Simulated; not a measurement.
# Relaxation around Sb on the O site in Al₂O₃

Sb on the O site in Al₂O₃, a crystal with space group R3̄c: charge state −1, in a supercell of 80 atoms. The atoms were relaxed with PBEsol.

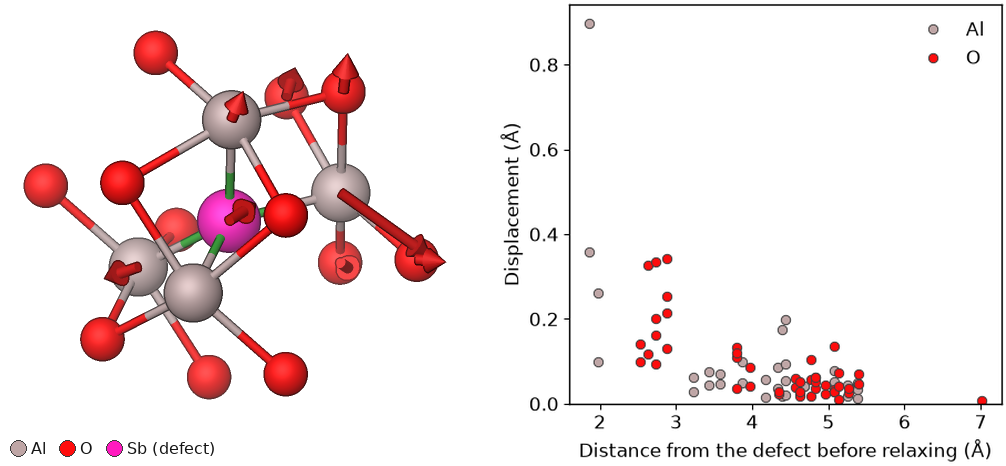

Left: the surroundings of the defect before relaxing, with arrows 2 times as long as the displacements. Right: how far each other atom moves.

The nearest neighbours of the Sb atom are four Al. Their distance from it grows from 1.92 to 2.32 Å on average. Sb itself leaves the site's centre by 0.38 Å. The largest displacement of another atom is 0.90 Å; beyond 4.8 Å, half the shortest distance between a defect and its periodic image, no atom moves by more than 0.14 Å.

The run (relaxation of atoms, PBEsol, Al32SbO47, 80 atoms, charge -1, k-mesh 1×1×1, cutoff 420 eV) took 86 s on 4 threads of Arm Neoverse V1, shared host.
